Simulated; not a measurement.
# Which transitions make the dielectric constant of NaScSe₂?

NaScSe₂, trigonal, space group R3̄m (No. 166), a = 3.919 Å and c = 20.708 Å. The run used LDA, for independent particles, on a mesh of 8 × 8 × 8 k-points, with Gaussian lines of 0.17 eV full width. The field points along the optic axis.

By the Kramers–Kronig relation, ε₂ at all energies fixes ε₁ at zero, which with the ions held still is ε∞.

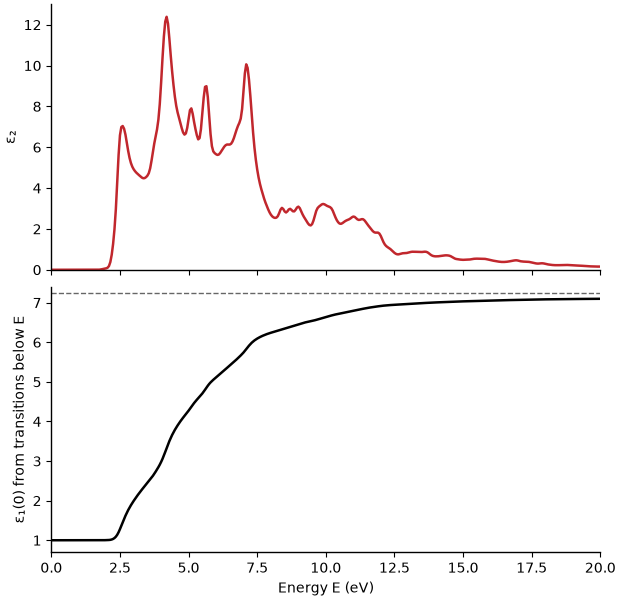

The lower curve adds up the transitions by ε₁(0) = 1 + (2/π) ∫ ε₂(E)/E dE, from zero to the energy on the axis. The dashed line marks where the run's own curve of ε₁ starts, 7.24. Half of what exceeds 1 is reached at 4.8 eV; transitions above 8 eV add 0.99. The integral ends at 7.10, so a small part comes from transitions beyond the plot. Weighted with E instead of 1/E, the same integral counts electrons: up to 20 eV it comes to 15.2 electrons for each NaScSe₂.

Without local fields ε∞ as a rule comes out larger than with them. Excitons are missing, so measured absorption is stronger near its onset. LDA as a rule gives too small a gap, and with it too large a dielectric constant.

Unless a measurement is named, the values are calculated.

Measured cost: 69 s on 4 threads of Intel Xeon Platinum 8488C (Sapphire Rapids), shared host (SCF and optical response, LDA, NaScSe2, 4 atoms, k-mesh 7×7×7, cutoff 420 eV, dense mesh 8×8×8).
